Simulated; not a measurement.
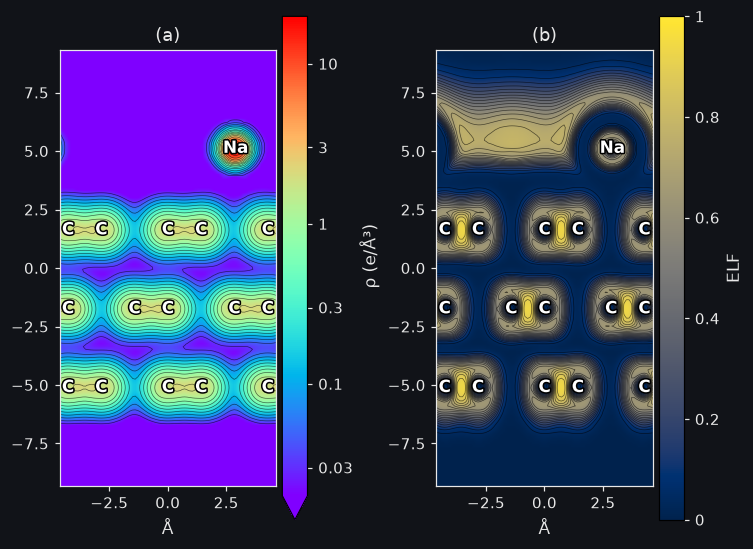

Figure 1: NaC24 (slab). (a) valence electron density; (b) ELF on the (110) plane of the calculation cell, a cut from vacuum to vacuum.

Computed without spin polarisation.

All numbers below come from DFT PBE+D3(BJ), scalar-relativistic, plane waves, PAW.

Core electrons are frozen (PAW), and the valence fields are smoothed inside the atomic spheres.

### What does the map show?

- The section cuts through C and Na sites.
- C–C (1.42 Å): the density is about 2 e/Å³ at the midpoint; the ELF peaks at about 0.95 between the atoms.
- Na–C (3.75 Å): the density is about 0.02 e/Å³ at the midpoint, with its minimum of 0.01 e/Å³ about 1.5 Å from Na; the ELF is about 0.05 at the midpoint; no shared electron pair shows on this line.
- Na–C (3.78 Å): ρ is about 0.02 e/Å³ halfway, with its minimum of 0.01 e/Å³ about 1.5 Å from Na; the ELF is about 0 at the midpoint; no shared electron pair shows on this line.
- The density dies away to nearly zero in the vacuum.
- The features right at Na lie inside the PAW spheres, where the map follows smoothed inner orbitals and isn't to be read closely.

Cost: the PBE+D3(BJ) relaxation behind this (25 atoms in its input) took 2.9 min (wall time) on 4 threads of Arm Neoverse V2, with a peak memory of 1.5 GiB. The command was `dft run input.yaml --threads 4 --pin off --max-ram 10240MiB --backend cpu --events-out ev --progress --plain --runs-dir out`. The host was shared, and the program was a development build.
